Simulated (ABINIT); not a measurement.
SrTiO3 (Tausonite), treated twice.

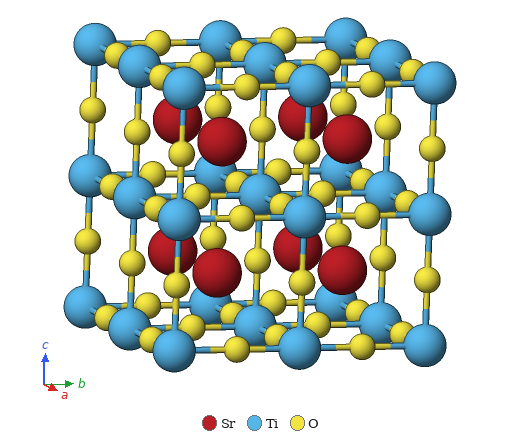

The structure (strontium red, titanium blue, oxygen yellow). 2×2×2 cells are drawn. Some periodic images of atoms are drawn too.

Symmetry: Pm-3m, No. 221, cubic system. The conventional cell has a = 3.905 Å, b = 3.905 Å, c = 3.905 Å, α = 90.00°, β = 90.00°, γ = 90.00°. Nearest to Sr lie 12 O at 2.76 Å. Ti has 6 O at 1.95 Å nearest. O has 2 Ti at 1.95 Å and 4 Sr at 2.76 Å nearest. Farther neighbours and most contacts between anions are not listed.

```xyz
5
Lattice="3.9053 0.0000 0.0000 0.0000 3.9053 0.0000 0.0000 0.0000 3.9053" Properties=species:S:1:pos:R:3 pbc="T T T"
Sr    1.9526    1.9526    1.9526
Ti    0.0000    0.0000    0.0000
O     1.9526    0.0000    0.0000
O     0.0000    1.9526    0.0000
O     0.0000    0.0000    1.9526
```

The cell and positions come from the Crystallography Open Database and are kept as given unless a step says otherwise.

The first (ABINIT, G0W0 on PBE, norm-conserving files, 4×4×4 mesh, 116 bands, screening to 136.1 eV, Godby-Needs plasmon pole) moved the gap on the mesh from 1.91 eV to 3.50 eV.

Q: What gap does the second give (ABINIT, QSGW on PBE, norm-conserving files, 4×4×4 mesh, 116 bands, screening to 136.1 eV, Godby-Needs plasmon pole, carried to self-consistency)?

3.70 eV, that is +0.21 eV from the first. Updating levels and orbitals weakens the screening, and without vertex terms the gap overshoots.

The 4×4×4 mesh is coarse for this cell, which bears on the long-range parts of exchange and screening.

This is the ideal cubic cell; many perovskites, halides above all, are cubic only on average, and local tilts or off-centring can widen the gap.

Wall times in the study that this comes from, which may hold more runs than are used here (ABINIT, PBE, SrTiO3, 5 atoms, cutoff 38 Ha), all on 8 MPI ranks of Arm Neoverse V2, shared host:

| run | k-mesh | bands | screening cutoff | frequencies | runs | wall time |
| --- | --- | --- | --- | --- | --- | --- |
| SCF | 6×6×6 | – | – | – | 1 | 20 s |
| states at fixed density | 4×4×4 | 124 | – | – | 1 | 1.8 min |
| screening | 4×4×4 | 116 | 5 Ha | plasmon pole | 1 | 27 s |
| G0W0 self-energy | 4×4×4 | 116 | 5 Ha | plasmon pole | 1 | 6.4 s |
| QSGW self-energy, one cycle | 4×4×4 | 116 | 5 Ha | plasmon pole | 9 | 2.8 to 3 min each |
| screening, one cycle | 4×4×4 | 116 | 5 Ha | plasmon pole | 16 | 9.5 to 24 s each |

Each time is that of one step. Some steps read the files of earlier runs, which need not all be listed here.

[Paths, hosts, dates, memory and timing lines, banners, echoed tables and standing remarks are left out of the program output.]

[Logs are printed without paths, hosts, clocks, repeated set-up lines and the standing remarks that a program may print on its own settings, such as how far it seeks lower states.]

[Runs of the session that timed out or met a known fault of the program may be left out.]

[Hosts, paths, dates, database ids (printed as entryN), source tags and the programs' standing remarks are cut or masked in the printed files.]

[G0W0 gaps are taken among the corrected bands and points alone; a level outside them can change the order at an edge.]

[Where the unnamed code stands beside ABINIT at settings called matched, ABINIT's density can come from a denser mesh and the files from another edition; pairs whose starting gaps differed by over 0.03 eV were left out, so agreement reads better than it is.]
